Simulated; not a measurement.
# B_i (void) in MgO (Fm-3m), charge +2, part 2 of 2

How does the lattice of MgO (Fm-3m) respond to B_i (void) at charge +2, and which states lie at the filling edge? The model is a cell of 54 host atoms with 1 B put in.

Plane-wave PAW DFT, r2SCAN; relaxation and single points of a defect supercell at fixed charge in a uniform background.

So far: Set-up; Geometry, r2SCAN.

### 2. Geometry, r2SCAN (continued)

Level of this step: plane-wave PAW DFT, r2SCAN; relaxation of all atoms of a defect supercell at fixed charge in a uniform background; PAW set soft_1.

The steps of the relaxation:

```
step  energy less that of the first step (eV)  largest force component (eV/Å)
   1                                   0.0000                          6.3399
   2                                  -5.0710                          3.4327
   3                                  -7.9798                          2.2127
   4                                  -8.3249                          2.8117
   5                                  -8.5518                          1.3168
   6                                  -8.9012                          1.5341
   7                                  -9.0538                          1.9048
   8                                  -9.4003                          1.0822
   9                                  -9.6710                          0.2634
  10                                  -9.3712                          0.9339
  11                                  -9.6740                          0.1820
  12                                  -9.6431                          0.3682
  13                                  -9.6867                          0.0381
  14                                  -9.6863                          0.1401
  15                                  -9.6875                          0.0178
```

Relaxation steps 10, 12, 14 were tried and not accepted.

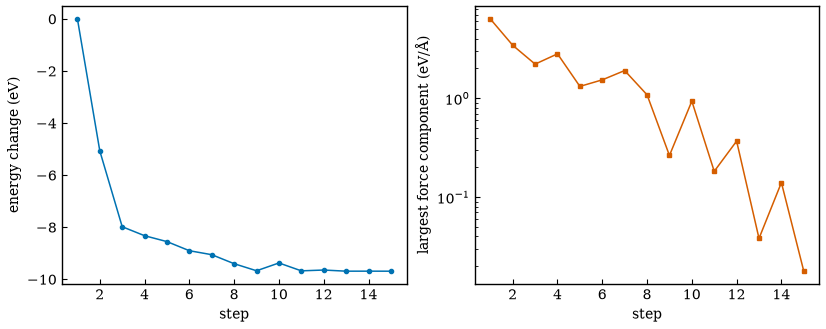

Energy and largest force along the relaxation.

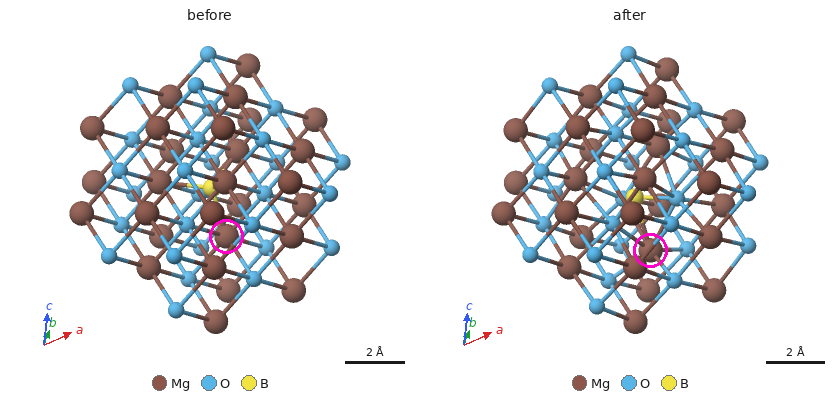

Before and after: the atoms that start within 5 Å of the centre. Mg29, which moves most, is ringed if it is among them.

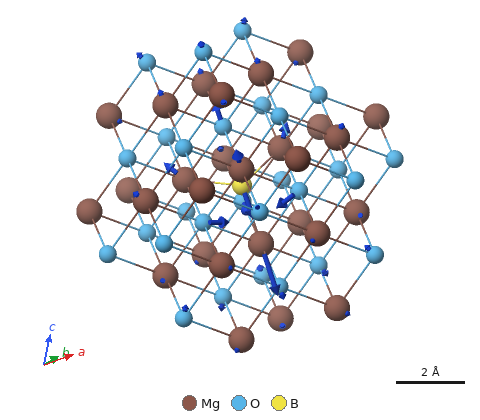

Displacements in the relaxation from the typed sites near the centre, exaggerated, the mean shift taken out; the longest in the cell stands for 0.54 Å.

The atoms that moved most (Å, from the sites as typed, ahead of the random displacement, the mean shift of all atoms taken out):

```csv
atom,dx,dy,dz,length
Mg29,-0.312,-0.313,0.314,0.542
B55,-0.191,-0.199,0.207,0.345
O24,0.059,-0.293,-0.057,0.304
O6,0.069,0.065,0.288,0.303
O12,-0.291,0.048,-0.051,0.299
O2,0.146,0.149,-0.154,0.259
Mg25,0.150,0.152,0.008,0.213
Mg7,0.147,-0.004,-0.152,0.211
```

The largest force component ends at 0.0178 eV/Å, within the tolerance of 0.02 eV/Å. The energy fell by 9.69 eV, counted from the randomly displaced start.

Neighbours of B55 at the end:

| atom | distance (Å) |
| --- | --- |
| O24 | 1.478 |
| O12 | 1.478 |
| O6 | 1.479 |
| Mg29 | 2.019 |
| Mg25 | 2.153 |
| Mg7 | 2.157 |
| Mg19 | 2.162 |
| O2 | 2.426 |

### 3. Levels and charges at this geometry

The relaxed structure is kept and the sampling changed to a 2×2×2 shifted mesh. This run also reports how far each state near the gap is spread, and the spin density at the nuclei.

The sampling is now a 2×2×2 shifted mesh.

The input, qp2_M1.point/input.yaml:

```yaml
crystal:
  checkpoint: "../qp2_M1.relax.run"
  host: checkpoint
total_charge: 2
basis:
  ecutwfc: 500
  xc_grid: 2
hamiltonian:
  xc: r2scan
  pseudopotentials: { kind: paw, paw: { folder: soft_1 } }
kpoints:
  mp_grid: { grid: [2, 2, 2], shift: [0.5, 0.5, 0.5] }
magnetization:
  spin_polarized: true
  initial_magnetization: 1
  spin_locking: { lock_magnetization: hard }
scf:
  occupations: { method: fermi_dirac, width: 0.01 }
  max_iter: 80
output:
  forces: true
  eigenvalues: true
  charged_corrections:
    epsilon: 3.24
    static_epsilon: 10.37
    defect_position: [0.25, 0.25, 0.916667]
  eigenstates: { localisation: true }
  populations: true
  efg: {}
  band_densities: [{ bands: [v1, v1] }, { bands: [c1, c1] }]
  write_density: true
  write_potential: true
  volumetric_format: npy
  elf: true
checkpoint:
  read: "../qp2_M1.relax.run"
  write: "../qp2_M1.point.run"
  compress: false
  write_wavefunctions: false
  write_every: 100000
```

On the command line:

```console
> dft run input.yaml --threads 4 --pin off --max-ram 7536MiB --backend cpu --events-out ev --progress --plain --runs-dir out
```

Numbers of over 12 decimals in the logs are rounded to 6 here.

Log:

```text
[...]
crystal.checkpoint: the structure is that of <dir>, a `relax` run, at its step 15: its result, under r2scan at a charge of 2 e; 55 atoms read, 0 with a starting moment; crystal.structure_sha256 for this input is
[...]
Crystal: 55 atoms, lattice volume = 502.776 Å³
Basis set: ecut = 500 eV, 12675 PW (Γ), exchange–correlation on 144×144×144 points (8 copies of the dense FFT grid, shifted against one another)
Bands: 272, of which v1, the nominal top of the filled ones, is band 217 counted from 1 (216 counted from 0)
Symmetry: 1 space group operations
[...]
k-points: 4 of 8 (time reversal used)
[...]
Stability of the state it starts from, as read at its close in the collinear treatment: not read, because the mixer in use, unlike msr1, does not test its closes by its own steps (another_mixer); its run was given moments
Starting moments: Σ|m| = 1 μB on 55 of 55 sites; this step starts from the density that it was given
[...]
SCF iter   9: F=-67626.084272 eV  HF=-67626.084272 eV  |F-HF|=2.82e-9  |Δ(HF+E_count)|=   3.37e-8  Δρ=1.55e-6 (↑1.55e-6 ↓1.45e-6)  dr2=2.85e-8  dr2_τ=5.39e-10  dr2_m=2.31e-10  M=1.000 μB ∫|m|=1.115 μB  ethr=2.31e-11  ⟨swp⟩=10.2  Hψ=12006  notcnv=0
SCF 1 converged in 9 iterations: F = -67626.084272 eV  dr2 = 2.85e-8
[...]
this state was not tested for a lower state beside it, because the mixer in use, unlike msr1, does not test its closes by its own steps (another_mixer; see scf.mixing.algorithm and scf.lower_state_search)
SCF converged after 9 iterations
Magnetization: 1.0000 μB (217.0000 up, 216.0000 down)
Absolute magnetization: 1.1107 μB (∫|ρ↑−ρ↓|, with the PAW one-centre terms)
[...]
Per-site moments (μB) at R_I (Å): [(0.000117857, 0.842094), (0.129429, 0.827565), (0.000935696, 0.827565), [... 52 left out ...]
Free energy (F): -67626.084272 eV
[...]
Internal energy: -67626.084272 eV  (E = F + TS)
E sigma→0 (E₀):  -67626.084272 eV
Fermi energy:    12.733935 (↑ 12.864832, ↓ 10.704812) eV
[...]
--- Forces (eV/Å), atoms counted from 1 ---
  atom   1  Mg    -0.00079755     0.00692855     0.02251551
  atom   2  O      0.05617059     0.05046842    -0.03783608
  [... 3 atoms left out ...]
  atom   6  O     -0.12445892    -0.11845274    -0.11855965
  atom   7  Mg    -0.02933439     0.02600172     0.03268717
  [... 4 atoms left out ...]
  atom  12  O      0.12055301    -0.06480165     0.11619610
  [... 6 atoms left out ...]
  atom  19  Mg     0.02668566    -0.03035332     0.02380738
  [... 4 atoms left out ...]
  atom  24  O     -0.08952886     0.12961344     0.13398333
  atom  25  Mg    -0.02992680    -0.03898668    -0.03316910
  [... 3 atoms left out ...]
  atom  29  Mg     0.00911525     0.00937420    -0.02201816
  [... 18 atoms left out ...]
  atom  48  O      0.00850787    -0.01726127     0.00078200
  [... 6 atoms left out ...]
  atom  55  B      0.02720544     0.01536771    -0.05133545
  max |Σ_I F_I| component: 2.73e-2 eV/Å
--- PAW observables at the nuclei: V_zz in 10²¹ V/m², potentials from the cell's mean, atoms counted from 1 ---
  [... 2 lines on atoms farther from the defect left out ...]
  atom   2  O  V_zz =    -1.234179   η = 0.0093   by run symmetry: allowed
            electrostatic potential = -625.052082 V   contact ρ = 2154.767890 e/Å³   contact ρ_s (e/Å³): all electrons +1.894565, valence +2.070741
  [... 6 lines on atoms farther from the defect left out ...]
  atom   6  O  V_zz =    +7.715073   η = 0.2637   by run symmetry: allowed
[...]
atom   7  Mg V_zz =    -0.396206   η = 0.8589   by run symmetry: allowed
[...]
atom  12  O  V_zz =    +7.679342   η = 0.2504   by run symmetry: allowed
[...]
atom  19  Mg V_zz =    -0.382722   η = 0.7800   by run symmetry: allowed
[...]
atom  24  O  V_zz =    +7.691099   η = 0.2547   by run symmetry: allowed
[...]
atom  25  Mg V_zz =    -0.398429   η = 0.9394   by run symmetry: allowed
[...]
atom  29  Mg V_zz =    +2.063344   η = 0.0142   by run symmetry: allowed
[...]
atom  48  O  V_zz =    +0.221157   η = 0.1613   by run symmetry: allowed
[...]
atom  55  B  V_zz =    -1.971108   η = 0.0133   by run symmetry: allowed
[...]
--- Charged-cell corrections in eV (Makov–Payne, q = +2.000 e, ε = 3.240 of the electrons, 10.370 with the ions) ---
[...]
E_corr1          = +3.228629  (monopole, q²α_M/2εL)
  F Makov-Payne    = n/a  (the rows are of the electrons' constant alone; dft place-levels tells what screens the charge)
[...]
--- Band table (eV; the first three rows and the last of 8) ---
[...]
[... further k-points left out ...]
--- Löwdin populations: 55 sites ---
  site symbol       q [e]    m [muB]
     0     Mg      8.4293     0.0004
     1      O      7.3539     0.1166
  [... 3 atoms left out ...]
     5      O      6.9655     0.0468
     6     Mg      8.3987     0.0003
  [... 4 atoms left out ...]
    11      O      6.9633     0.0501
  [... 6 atoms left out ...]
    18     Mg      8.3987     0.0001
  [... 4 atoms left out ...]
    23      O      6.9639     0.0487
    24     Mg      8.3989     0.0007
  [... 3 atoms left out ...]
    28     Mg      8.3954     0.0194
  [... 18 atoms left out ...]
    47      O      7.4117     0.0003
  [... 6 atoms left out ...]
    54      B      3.1411     0.6585
  spilling = 0.008277 (of n_electrons = 433.000000)
--- Band densities, each state counted as filled ---
  window                                       electrons  max residual (eV)  cut levels
  bands: [v1, v1]                    1.000000 + 1.000000             2.2e-4           0
  bands: [c1, c1]                    1.000000 + 1.000000             2.3e-4           0
```

Wall time 2.6 min (4 threads of Arm Neoverse V1, shared host); peak memory 3.8 GiB; 9.9 min of CPU time.

Under r2SCAN at a 2×2×2 shifted mesh the largest force component on this structure is 0.13 eV/Å, so it isn't at rest in these settings.

States next to the filling edge at the first k-point, on the run's own zero (eigenstates.tsv). The participation number counts the atoms that a state is spread over, of 55; bands count from 0.

| spin | band | energy (eV) | occupation | participation | largest share on | share |
| --- | --- | --- | --- | --- | --- | --- |
| down | 210 | 7.387 | 1.00 | 20.2 | O16 | 0.09 |
| down | 211 | 7.441 | 1.00 | 10.5 | O2 | 0.24 |
| down | 212 | 7.538 | 1.00 | 17.0 | O2 | 0.16 |
| down | 213 | 7.556 | 1.00 | 18.1 | O2 | 0.16 |
| down | 214 | 7.772 | 1.00 | 23.2 | O2 | 0.09 |
| down | 215 | 7.800 | 1.00 | 24.3 | O2 | 0.09 |
| down | 216 | 13.609 | 0.00 | 35.2 | B55 | 0.09 |
| down | 217 | 14.533 | 0.00 | 8.2 | B55 | 0.31 |
| down | 218 | 15.660 | 0.00 | 41.8 | Mg37 | 0.05 |
| down | 219 | 16.102 | 0.00 | 32.8 | Mg1 | 0.09 |
| down | 220 | 16.192 | 0.00 | 28.9 | O12 | 0.08 |
| up | 211 | 7.405 | 1.00 | 18.9 | O2 | 0.12 |
| up | 212 | 7.505 | 1.00 | 22.6 | O26 | 0.10 |
| up | 213 | 7.513 | 1.00 | 19.8 | O2 | 0.12 |
| up | 214 | 7.757 | 1.00 | 24.5 | O46 | 0.06 |
| up | 215 | 7.770 | 1.00 | 25.4 | O18 | 0.06 |
| up | 216 | 11.672 | 1.00 | 4.9 | B55 | 0.39 |
| up | 217 | 13.871 | 0.00 | 46.6 | B55 | 0.04 |
| up | 218 | 15.575 | 0.00 | 41.4 | O24 | 0.04 |
| up | 219 | 16.003 | 0.00 | 31.9 | O6 | 0.09 |
| up | 220 | 16.069 | 0.00 | 27.1 | O12 | 0.08 |
| up | 221 | 16.387 | 0.00 | 49.2 | O30 | 0.04 |

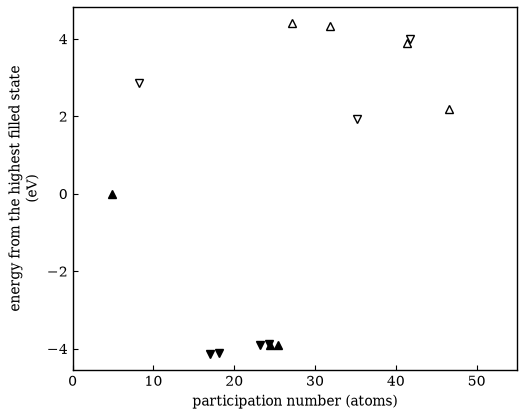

States next to the filling edge at the first k-point: energy against spread. Filled marks are occupied, open marks empty; triangles up and down are the spins.

Under r2SCAN at the first k-point of a 2×2×2 shifted mesh, the highest filled state is spin up, spread over 5 of 55 atoms, and the lowest empty one, 1.94 eV above it, is spin down, spread over 35 of 55 atoms.

Valence electrons by atom (Löwdin), nearest atoms first, with the excess over far atoms of the same element, which can also hold differences between inequivalent host sites (the log counts sites from 0):

| atom | distance from the centre (Å) | electrons | excess |
| --- | --- | --- | --- |
| B55 | 0.35 | 3.141 | - |
| O6 | 1.59 | 6.966 | -0.451 |
| O24 | 1.60 | 6.964 | -0.452 |
| O12 | 1.61 | 6.963 | -0.453 |
| Mg19 | 2.00 | 8.399 | -0.032 |
| Mg7 | 2.00 | 8.399 | -0.032 |
| Mg25 | 2.00 | 8.399 | -0.032 |
| O2 | 2.08 | 7.354 | -0.062 |

The largest moments in the atoms' spheres: B55 0.20, O2 0.13, O12 0.05, O24 0.05, O6 0.04, Mg25 0.01 μB.

Isotropic hyperfine couplings from the contact spin densities (Fermi contact term with core polarisation, no dipolar part), the largest:

```
atom  isotope  distance from the centre (Å)  contact spin density (e/Å³)  A (MHz)
 B55      11B                          0.35                         1.94    411.7
  O2      17O                          2.08                         1.89   -170.2
 O12      17O                          1.61                        0.695    -62.5
 O24      17O                          1.60                        0.679    -61.0
  O6      17O                          1.59                        0.653    -58.7
Mg25     25Mg                          2.00                        0.261    -10.6
 Mg7     25Mg                          2.00                        0.224     -9.1
 O16      17O                          4.50                       0.0944     -8.5
 O40      17O                          4.51                       0.0925     -8.3
Mg19     25Mg                          2.00                        0.200     -8.1
```

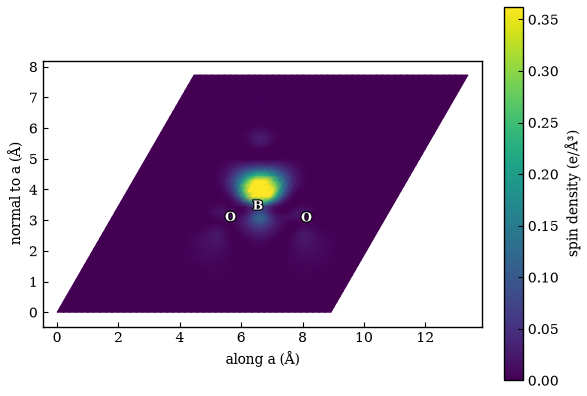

Spin density in the ac plane at fractional y = 0.250, through the centre, with atoms of O and B within 0.45 Å of it.

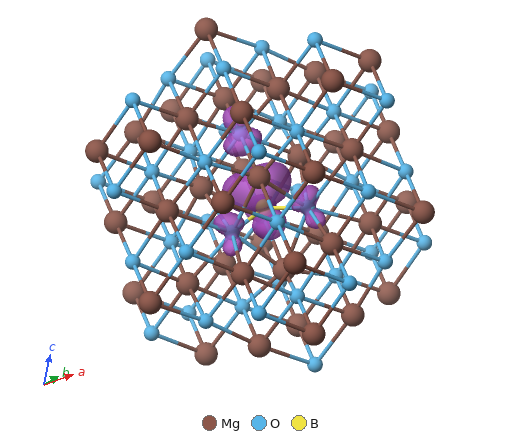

Surface of spin density = 0.034 e/Å³, which holds about 70 % of the integral of its size. Atoms within 5.5 Å of the centre are drawn.

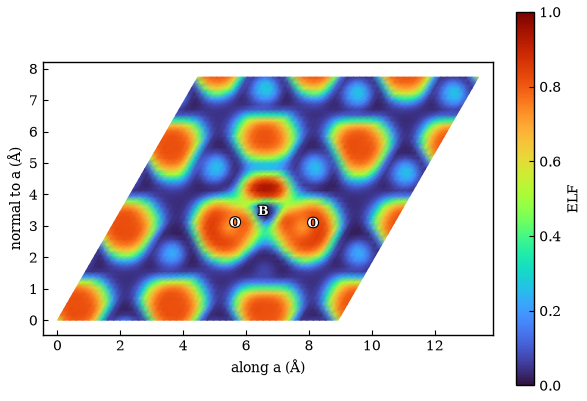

ELF in the ac plane at fractional y = 0.250, through the centre, with atoms of O and B within 0.45 Å of it. It is the smooth field of the valence electrons, not physical close to the nuclei.

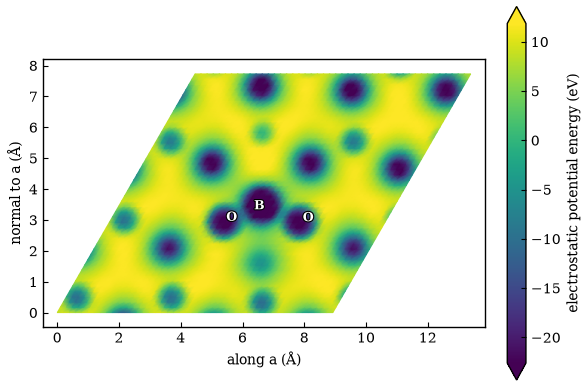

Electrostatic potential energy in the ac plane at fractional y = 0.250, through the centre, with atoms of O and B within 0.45 Å of it. With pseudopotentials it is smooth inside the atoms' cores, unlike the true potential.

From the caveats of place-levels on the r2SCAN run of this state at a 2×2×2 shifted mesh, each cut to its opening words:

- charge +2 (1 μB): it parts from the run at its places by a charge that spreads by about 1.7 Å along one vector (1.3 Å or more is wide), by its potential at epsilon 3.24, taken [...]
- charge +2 (1 μB): flagged: stability check not made

### 4. Summary of results

| Property | Result |
| --- | --- |
| charge | +2 |
| total moment | 1.00 μB, locked in the input |
| energy gained in the first finished relaxation of this state as set up | 9.69 eV, from the start as set up |
| largest displacement from the places given at the start | 0.54 Å |
| neighbours of B55 | O 1.48, O 1.48, O 1.48, Mg 2.02, Mg 2.15, Mg 2.16, Mg 2.16 Å |
| highest filled state at the first k-point | spin up, spread over 5 of 55 atoms |
| lowest empty state at the first k-point | 1.94 eV above it, spin down, spread over 35 of 55 atoms |

**Reading.** At charge +2 the cell relaxes by 9.69 eV from its start (a figure that depends in part on that start) in its first finished relaxation; after the last one (r2SCAN) atoms stand up to 0.54 Å from the places given at the start; at the first k-point the highest filled state is spread over 5 of 55 atoms and the lowest empty one lies 1.94 eV above it. place-levels (r2SCAN) holds charge +2 at 1 μB, and puts (+2/+1) at 4.14 eV (no change of the lowest state) above the valence top, with a gap of 5.68 eV. The energy fell by 9.688 eV from the randomly displaced start; against the sites as typed, Mg29 ends farthest off, by 0.54 Å, once the mean shift is taken out. Against a neutral run at the same places, place-levels reads the difference in charge as wide (1.74 Å where it is widest against the cell, wide from 1.26 Å); the carrier so read can be that of either run. Limits: the images are only 8.9 Å apart; r2SCAN makes the gap too small and tends to spread out bound carriers; force components of up to 0.13 eV/Å remain in a run at the final settings.

[Logs are printed without paths, hosts, clocks, repeated set-up lines and the standing remarks that a program may print on its own settings, such as how far it seeks lower states.]

[Hosts, paths, dates, database ids (printed as entryN), source tags and the programs' standing remarks are cut or masked in the printed files.]

[A defect's name tells the site on which it was built; relaxed atoms can leave that site.]

[For some hosts the program warned that the k-mesh of the response run may be too coarse for force constants and the static dielectric constant; such warnings are not shown here.]
